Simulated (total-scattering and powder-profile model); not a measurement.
# Distances between atoms in FeSi₂: the function G(r)

Linzhiite (FeSi₂) (space group P4/mmm, No. 123), with a = 2.684 Å and c = 5.128 Å. G(r) = 4πr(ρ(r) − ρ₀) was simulated for X-rays from the atoms' positions and thermal motion, cut at Q = 24 Å⁻¹ as a measurement would be.

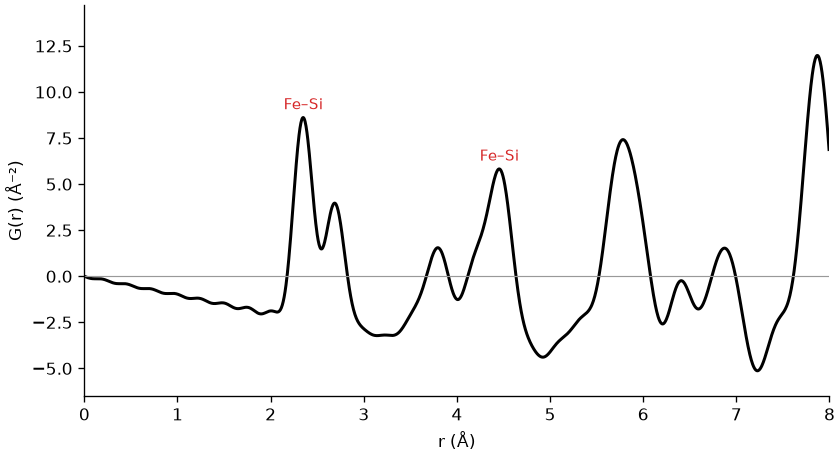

Fe–Si pairs make the first peak, at 2.35 Å. In the structure Fe has eight Si neighbours at 2.35 Å. Si–Si pairs at 2.36 Å lie under the same peak or beside it. Next come Fe–Fe pairs at 2.68 Å and Si–Si pairs at 2.68 to 2.77 Å. Below the first distance there are no pairs, so G(r) falls along −4πρ₀r, here with ρ₀ = 0.081 atoms/Å³; the ripples on that line and between the peaks come from the cut at Q = 24 Å⁻¹. With X-rays a pair counts by the product of its electrons: Fe–Fe weighs 3.4 times as much as Si–Si.
